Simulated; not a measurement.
# Br on the O site in BaPbO₃: how the atoms around it move

Br on the O site in BaPbO₃, a crystal with space group C2/m: neutral, in a supercell of 40 atoms whose total spin moment was set to 1 μB. The atoms were relaxed with PBEsol.

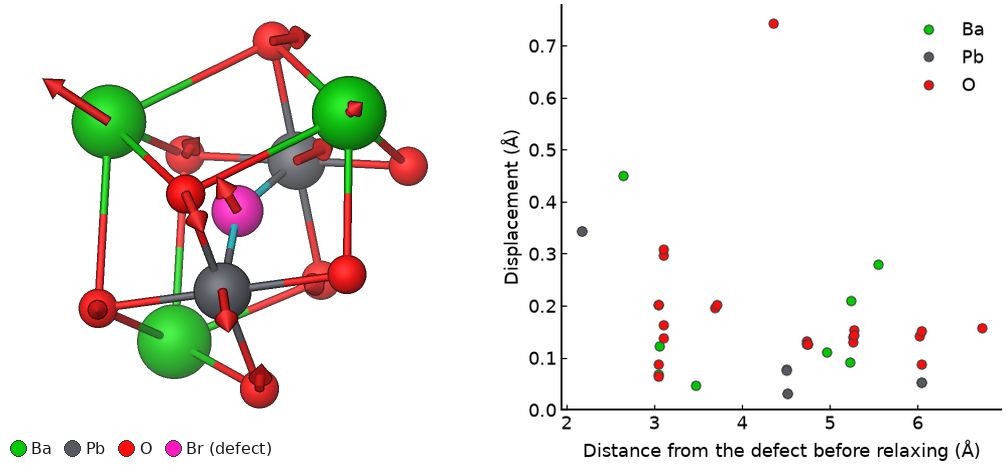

Left: the surroundings of the defect before relaxing, with arrows 3 times as long as the displacements. Right: how far each other atom moves.

The nearest neighbours of the Br atom are two Pb. Their distance from it grows from 2.18 to 2.57 Å on average. Br itself leaves the site's centre by 0.24 Å. The largest displacement of another atom is 0.74 Å; beyond 4.3 Å, half the shortest distance between a defect and its periodic image, no atom moves by more than 0.75 Å.

Run time: 98 s on 8 threads of Arm Neoverse V2, shared host (relaxation of atoms, PBEsol, spin-polarised, Ba8Pb8BrO23, 40 atoms, k-mesh 1×1×1, cutoff 420 eV).
